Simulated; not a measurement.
# SnPS3 (Pc): the HSE06 gap against the k mesh of the hybrid

How far can the k mesh of the hybrid be lowered for the gap of SnPS3 (Pc)?

Main program and level: unnamed code; DFT, HSE06, plane waves, PAW.

## Step 1: The starting structure

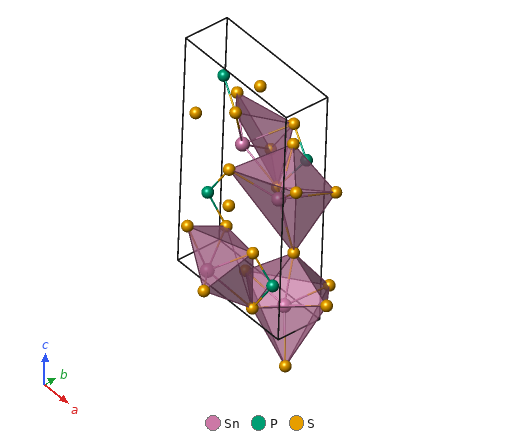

Start, viewed slightly off an axis; tin pink, phosphorus teal, sulfur orange. Bonds to atoms that aren't drawn are left out. Some periodic images of atoms are drawn too.

The cell and positions come from the Crystallography Open Database and are kept as given unless a step says otherwise. The default PAW set here is soft_2. Its files were made with PBE.

## Step 2: k mesh of the hybrid: 2×2×2

Input file input.yaml:

```yaml
crystal:
  lattice:
    - [6.513, 0.0, 0.0]
    - [0.0, 7.488, 0.0]
    - [-6.3247841141, 0.0, 9.3761110691]
  atoms:
    - { symbol: Sn, position: [0.8046, 0.3856, 0.527] }
    - { symbol: Sn, position: [0.8046, 0.6144, 0.027] }
    - { symbol: Sn, position: [0.2409, 0.1245, 0.0279] }
    - { symbol: Sn, position: [0.2409, 0.8755, 0.5279] }
    - { symbol: P, position: [0.8728, 0.8608, 0.6836] }
    - { symbol: P, position: [0.8728, 0.1392, 0.1836] }
    - { symbol: P, position: [0.1266, 0.6447, 0.8174] }
    - { symbol: P, position: [0.1266, 0.3553, 0.3174] }
    - { symbol: S, position: [0.1021, 0.0517, 0.6942] }
    - { symbol: S, position: [0.1021, 0.9483, 0.1942] }
    - { symbol: S, position: [0.9025, 0.448, 0.805] }
    - { symbol: S, position: [0.9025, 0.552, 0.305] }
    - { symbol: S, position: [0.7038, 0.9462, 0.7788] }
    - { symbol: S, position: [0.7038, 0.0538, 0.2788] }
    - { symbol: S, position: [0.3652, 0.7437, 0.0149] }
    - { symbol: S, position: [0.3652, 0.2563, 0.5149] }
    - { symbol: S, position: [0.6407, 0.7511, 0.4898] }
    - { symbol: S, position: [0.6407, 0.2489, 0.9898] }
    - { symbol: S, position: [0.2859, 0.5633, 0.7147] }
    - { symbol: S, position: [0.2859, 0.4367, 0.2147] }
kpoints:
  mp_grid: { grid: [2, 2, 2] }
  band_path:
    path:
      - [0.0, 0.0, 0.0]
      - [0.0, 0.5, 0.0]
      - [0.0, 0.5, 0.5]
      - [0.0, 0.0, 0.5]
      - [-0.5, 0.0, 0.5]
      - [-0.5, 0.5, 0.5]
      - [-0.5, 0.5, 0.0]
      - [-0.5, 0.0, 0.0]
      - [0.0, 0.3, 0.0]
      - [-0.5, 0.3, 0.0]
    npoints: 1
hamiltonian:
  xc: hse06
scf:
  occupations: { method: fixed }
  n_extra_bands: 10
output:
  eigenvalues: true
```

On the command line:

```
dft run input.yaml --threads 3 --pin off --max-ram 92160MiB --backend cuda --events-out ev --progress --plain --runs-dir out --devices 1 --max-vram 13GiB
```

Numbers of over 12 decimals in the logs are rounded to 6 here.

The log of the run:

```text
scf.n_extra_bands = 10 over 74 filled bands (N_el = 148.0): the run solves 84 bands
GPUs: using 1 of 1 available (devices: 1).
Engine: dft, x86_64-unknown-linux-gnu
Pseudopotentials: kind: paw
Pseudopotential: Sn, paw, valence charge 14, recommended cutoff 420 eV (normal), Sn.paw
Pseudopotential: P, paw, valence charge 5, recommended cutoff 420 eV (normal), P.paw
Pseudopotential: S, paw, valence charge 6, recommended cutoff 420 eV (normal), S.paw
Functional definition: HSE06
  parameter a = 0.25
  parameter omega = 0.11/bohr
  exchange = pbe_x - a*pbe_x_sr(omega) + a*exact_x_sr(omega)
  correlation = pbe_c
davidson cushion auto → on  (no smearing: the cushion is to keep the highest requested band from converging to the state above it; pin scf.eigensolver.cushion to override)
device memory: the entry about to start is reckoned to put 5.1 GiB on a device that reports 19.8 GiB free (of which the cap on the GPU budget leaves the run 13.0 GiB)
GPU FFT provider: cuFFT
GPU libraries: cuBLAS 13.8.2, cuFFT 12.4.0, cuSOLVER 12.3.4
Crystal: 20 atoms, lattice volume = 457.267 Å³
Basis set: ecut = 420 eV, 8927 PW (Γ)
Bands: 84, of which v1, the nominal top of the filled ones, is band 74 counted from 1 (73 counted from 0)
Symmetry: 2 space group operations
Space group: Pc (ITA 7), of the structure as read, at distance tolerance 7.7e-5 Å
k-points: 8
Non-local potential: Sn, projectors of the file, l = 0: 2, l = 1: 2, l = 2: 2, l = 3: 2
Non-local potential: P, projectors of the file, l = 0: 2, l = 1: 2, l = 2: 2
Non-local potential: S, projectors of the file, l = 0: 2, l = 1: 2, l = 2: 2
PAW form: soft (Blöchl's): semilocal exchange-correlation on the pseudo side does not see the compensation charge
PAW frozen core: Sn, regenerated for the run's functional, and the local potential with it (the file was generated under x = pbe(κ = 0.804, μ = 0.219515), c = pbe(β = 0.066725))
PAW frozen core: P, regenerated for the run's functional, and the local potential with it (the file was generated under x = pbe(κ = 0.804, μ = 0.219515), c = pbe(β = 0.066725))
PAW frozen core: S, regenerated for the run's functional, and the local potential with it (the file was generated under x = pbe(κ = 0.804, μ = 0.219515), c = pbe(β = 0.066725))
PAW one-centre angular grid: Sn, 590 points (default); XC on 64 Gauss nodes
PAW one-centre angular grid: P, 110 points (default); XC on 64 Gauss nodes
PAW one-centre angular grid: S, 110 points (default); XC on 64 Gauss nodes
Initial density: superposition of atomic densities (neutral atoms: chi_scale 0, normalization atom), corrected by the library's trained network
Initial wavefunctions: pseudopotential atomic-orbital guess
GPU buffer pool allocated for 194400 grid points (all kernels)
GPU transforms: local potential and band sums: pruned to the plane-wave sphere, on 45×54×75
Functional: x = pbe(κ = 0.804, μ = 0.219515), c = pbe(β = 0.066725), warm-up for x = pbe(κ = 0.804, μ = 0.219515) + 0.25 (exact − pbe) at short range (hse, ω = 0.207870 Å⁻¹), c = pbe(β = 0.066725); HSE06 as pw.x's `hse` composes it (authors' and Libxc's form: `xc: wpbeh`)
SCF iter   1: F=—  HF=-37951.175098 eV  |F-HF|=—  |Δ(HF+E_count)|=         —  Δρ=1.86e-3  dr2=1.66e-2  ethr=1.77e-3  ⟨swp⟩=8.4  Hψ=3343  notcnv=0
preconditioner: auto → none  [insulator: Δε(μ)=1.886 eV  Ē_g=12.766 eV  n_scr=94 (ndim 8)  ℏωp=21.1 eV  f_vac=0.009]
SCF iter   2: F=—  HF=-37951.184311 eV  |F-HF|=—  |Δ(HF+E_count)|=   9.21e-3  Δρ=1.20e-3  dr2=1.04e-2  ethr=1.12e-5  ⟨swp⟩=5.6  Hψ=2756  notcnv=0
SCF iter   3: F=—  HF=-37951.183540 eV  |F-HF|=—  |Δ(HF+E_count)|=   7.70e-4  Δρ=6.34e-4  dr2=2.25e-3  ethr=7.04e-6  ⟨swp⟩=4.0  Hψ=1824  notcnv=0
SCF iter   4: F=-37951.184341 eV  HF=-37951.184172 eV  |F-HF|=1.69e-4  |Δ(HF+E_count)|=   6.32e-4  Δρ=2.83e-4  dr2=3.47e-4  ethr=1.52e-6  ⟨swp⟩=3.0  Hψ=1669  notcnv=0
SCF 1 stopped early in 4 iterations: F = -37951.184341 eV  dr2 = 3.47e-4
[...]
SCF iter   4: F=—  HF=-37975.568371 eV  |F-HF|=—  |Δ(HF+E_count)|=   5.51e-2  Δρ=8.95e-4  dr2=4.36e-3  ethr=2.35e-6  ⟨swp⟩=4.6  Hψ=2555  notcnv=0
iter 5 solved again at ethr=7.55e-8 eV; its pass at ethr=2.35e-6 eV (dr2=1.12e-4 eV) is discarded
SCF iter   5: F=—  HF=-37975.566997 eV  |F-HF|=—  |Δ(HF+E_count)|=   1.37e-3  Δρ=1.86e-4  dr2=3.39e-4  ethr=7.55e-8  ⟨swp⟩=4.4  Hψ=3665  notcnv=0
SCF iter   6: F=—  HF=-37975.569234 eV  |F-HF|=—  |Δ(HF+E_count)|=   2.24e-3  Δρ=2.11e-4  dr2=2.61e-4  ethr=7.31e-8  ⟨swp⟩=5.4  Hψ=2606  notcnv=0
SCF iter   7: F=-37975.569152 eV  HF=-37975.569152 eV  |F-HF|=5.07e-7  |Δ(HF+E_count)|=   8.17e-5  Δρ=2.30e-5  dr2=6.93e-6  ethr=7.31e-8  ⟨swp⟩=4.0  Hψ=1952  notcnv=0
SCF 2 stopped early in 7 iterations: F = -37975.569152 eV  dr2 = 6.93e-6
  greatest PAW one-centre occupation: 0.993 electrons in one spin orbital (limit 2), on the Sn atom at site 3 (counted from 0), in its partial waves of l = 2
hybrid outer 1: dexx = +6.796e-2 eV, tail = 3.78e-4 eV
GPU FFT provider: cuFFT
GPU libraries: cuBLAS 13.8.2, cuFFT 12.4.0, cuSOLVER 12.3.4
GPU buffer pool allocated for 194400 grid points (all kernels)
GPU transforms: local potential and band sums: pruned to the plane-wave sphere, on 45×54×75
Exchange kernel: α = 0.2500, screened, ω = 0.2079 Å⁻¹, Wigner–Seitz truncation, v(0) = 1024.1374 eV·Å³, q-mesh 2×2×2, nearest image of the exchange supercell L = 13.03 Å, pair-density grid 27×36×48, without the augmentation charges, whose exchange is taken in its separable form by FFT convolution over the k-point mesh (sized by the pseudopotential files, 40×54×64 at the most), smooth part of the exact exchange by density-matrix convolution in up to 7.03 GiB of GPU memory as planned if the GPU has room (build and FFT work areas not counted)
Frozen-core exchange: fock
SCF iter   1: F=—  HF=-37975.566575 eV  |F-HF|=—  |Δ(HF+E_count)|=         —  Δρ=3.25e-5  dr2=8.74e-6  ethr=1.28e-6  ⟨swp⟩=3.6  Hψ=1567  notcnv=0
preconditioner: auto → none  [insulator: Δε(μ)=2.524 eV  Ē_g=10.100 eV  n_scr=94 (ndim 8)  ℏωp=18.0 eV  f_vac=0.009]
SCF iter   2: F=—  HF=-37975.566592 eV  |F-HF|=—  |Δ(HF+E_count)|=   1.70e-5  Δρ=2.25e-5  dr2=2.44e-6  ethr=4.71e-9  ⟨swp⟩=5.6  Hψ=2627  notcnv=0
iter 3 solved again at ethr=1.27e-10 eV; its pass at ethr=1.44e-9 eV (dr2=1.87e-7 eV) is discarded
SCF iter   3: F=—  HF=-37975.566591 eV  |F-HF|=—  |Δ(HF+E_count)|=   6.91e-7  Δρ=1.02e-5  dr2=2.72e-7  ethr=1.27e-10  ⟨swp⟩=3.1  Hψ=3150  notcnv=0
SCF iter   4: F=-37975.566592 eV  HF=-37975.566592 eV  |F-HF|=2.64e-8  |Δ(HF+E_count)|=   7.62e-7  Δρ=3.08e-6  dr2=4.41e-8  ethr=1.27e-10  ⟨swp⟩=7.4  Hψ=2300  notcnv=0  defer=10
SCF 3 converged in 4 iterations: F = -37975.566592 eV  dr2 = 4.41e-8
hybrid outer 2: dexx = +1.126e-5 eV, tail = 3.44e-7 eV, Δε = 1.38e-3 eV (about 5.87e-5 eV left of the loop's levels)
device memory: the entry about to start is reckoned to put 1.9 GiB on a device that reports 28.2 GiB free (of which the cap on the GPU budget leaves the run 13.0 GiB)
NSCF: frozen V_eff on 10 k-points
hybrid SCF converged: 2 outer / 11 inner (+4 warm-up), last move |dexx| = 1.13e-5 eV, tail = 3.44e-7 eV
Stability not checked: this state was not tested for a lower state beside it, because the functional holds exact exchange (a hybrid, or Hartree-Fock), whose exchange loop this test does not read (fock_operator; see scf.lower_state_search)
Free energy (F): -37975.566589 eV
Frozen-core exchange: fock
Harris-Foulkes:  -37975.566589 eV  (|F-HF|=2.64e-8)
Internal energy: -37975.566589 eV  (E = F + TS)
E sigma→0 (E₀):  -37975.566589 eV
Fermi energy:    5.482554 eV
--- Per-component energies (eV) ---
  E_band       = -794.102462
  E_kinetic    = 2309.254297
  E_local      = -6484.331774  (includes V_loc(G=0)·N_el)
  E_nonlocal   = 334.635881
  E_hartree    = 3212.376096
  E_xc         = -2344.589005
  E_vxc        = -1354.259295  (∫ρ·V_xc dr)
  E_exx        = -313.234224  (= α·E_x^exact, valence–valence)
  E_paw        = -26322.776970  (= ΣΔE_a)
  E_vpaw       = -1397.684218  (= ΣTr[D̂ρ^β])
  E_aug_tail   = 0.000031  (compensation charges beyond the density's cutoff)
  E_ewald      = -8366.513623
  E_core_change = -0.387298  (= ΣΔE_core)
  E_smearing   = -0.000000  (= −TS)
  E_closure    = -0.000000  (closes the sum)
  Σ components = -37975.566589   (vs F -37975.566589, Δ=-7.28e-12)
--- Band table (eV; the first three rows and the last of 8) ---
  k-point 0: bands = [... 70 lower, 4.7934, 5.0705, 5.0932, 5.3463, 8.3081, 8.5072, 8.9263, 8.9830, ... 6 higher]
  k-point 1: bands = [... 70 lower, 4.8574, 4.8574, 5.0677, 5.0677, 8.7380, 8.7380, 8.9813, 8.9813, ... 6 higher]
  k-point 2: bands = [... 70 lower, 4.8796, 5.0329, 5.4721, 5.4826, 8.4767, 8.6715, 9.0578, 9.1677, ... 6 higher]
  k-point 7: bands = [... 70 lower, 4.7541, 4.7541, 5.1452, 5.1452, 8.7844, 8.7844, 9.1541, 9.1541, ... 6 higher]
```

The job ended after 1.9 min (1 × NVIDIA H100 80GB HBM3 (shared by 6 runs) with 3 threads of AMD EPYC 7R13 (Zen 3), shared host; peak memory 1.8 GiB).

This step gave:

| Item | Value |
| --- | --- |
| gap | 2.398 eV |
| valence top at | k = (0.000, 0.300, 0.000) |
| conduction bottom at | k = (-0.500, 0.300, 0.000) |
| least direct gap | 2.680 eV |
| exact-exchange fraction | 0.25 |

The gap is indirect, with the least direct gap 0.28 eV higher.

## Step 3: k mesh of the hybrid: 4×4×2

input.yaml, as its differences from that of step 2:

```diff
@@ -27,3 +27,3 @@
 kpoints:
-  mp_grid: { grid: [2, 2, 2] }
+  mp_grid: { grid: [4, 4, 2] }
   band_path:
```

The log of the run:

```text
[...]
GPUs: using 1 of 1 available (devices: 1).
[...]
GPU FFT provider: cuFFT
GPU libraries: cuBLAS 13.8.2, cuFFT 12.4.0, cuSOLVER 12.3.4
Crystal: 20 atoms, lattice volume = 457.267 Å³
Basis set: ecut = 420 eV, 8927 PW (Γ)
Bands: 84, of which v1, the nominal top of the filled ones, is band 74 counted from 1 (73 counted from 0)
Symmetry: 2 space group operations
[...]
k-points: 18 of 32 (time reversal used)
[...]
E sigma→0 (E₀):  -37975.610123 eV
Fermi energy:    5.560596 eV
[...]
--- Band table (eV; the first three rows and the last of 18) ---
  k-point 0: bands = [... 70 lower, 4.7902, 5.0702, 5.0910, 5.3442, 8.3067, 8.5069, 8.9265, 8.9800, ... 6 higher]
  k-point 1: bands = [... 70 lower, 4.8547, 4.8547, 5.0670, 5.0670, 8.7363, 8.7363, 8.9797, 8.9797, ... 6 higher]
  k-point 2: bands = [... 70 lower, 4.7264, 4.9806, 5.1914, 5.5606, 8.2830, 8.4510, 8.9916, 9.0283, ... 6 higher]
  k-point 17: bands = [... 70 lower, 4.7552, 4.7552, 5.1460, 5.1460, 8.7814, 8.7814, 9.1517, 9.1517, ... 6 higher]
[key lines of the parts left out:]
Free energy (F): -37975.610123 eV
```

Wall time 2.9 min (1 × NVIDIA H100 80GB HBM3 (shared by 6 runs) with 3 threads); peak memory 2.8 GiB.

Numbers from this step:

| Property | Result |
| --- | --- |
| gap | 2.396 eV |
| valence top at | k = (0.000, 0.300, 0.000) |
| conduction bottom at | k = (-0.500, 0.250, 0.000) |
| least direct gap | 2.675 eV |

The gap is 2.396 eV, −0.002 eV from the run before at this level.

## Step 4: The series

Differences are against the last row; a negative gap means that bands overlap, and a run with a band path holds that path's time. Times are wall times on 1 × NVIDIA H100 80GB HBM3 (shared by 6 runs) with 3 threads of AMD EPYC 7R13 (Zen 3), shared host, good to a factor of about two.

```csv
k mesh of the hybrid,gap (eV),direct gap (eV),gap error (eV),energy error (meV/atom),irreducible k,time
2×2×2,2.398,2.680,+0.002,+2.2,8,1.9 min
4×4×2,2.396,2.675,+0.000,+0.0,18,2.9 min
```

## Step 5: Results

- 2×2×2: 2.398 eV
- 4×4×2: 2.396 eV

**Reading.** The gap holds to 0.02 eV from 2×2×2 on, the cheapest setting tried. At 2×2×2 the gap is off by +0.002 eV and the energy by +2 meV/atom. The gap is read over the mesh and added points near the edges, so meshes differ mainly through the density and, for a hybrid, the exchange operator.

[Paths, hosts, dates, memory and timing lines, banners, echoed tables and standing remarks are left out of the program output.]

[Logs are printed without paths, hosts, clocks, repeated set-up lines and the standing remarks that a program may print on its own settings, such as how far it seeks lower states.]

[Runs of the session that timed out or met a known fault of the program may be left out.]

[Cells called generated may have been cut or substituted from an entry of the Crystallography Open Database or the Materials Project.]

[Hosts, paths, dates, database ids (printed as entryN), source tags and the programs' standing remarks are cut or masked in the printed files.]
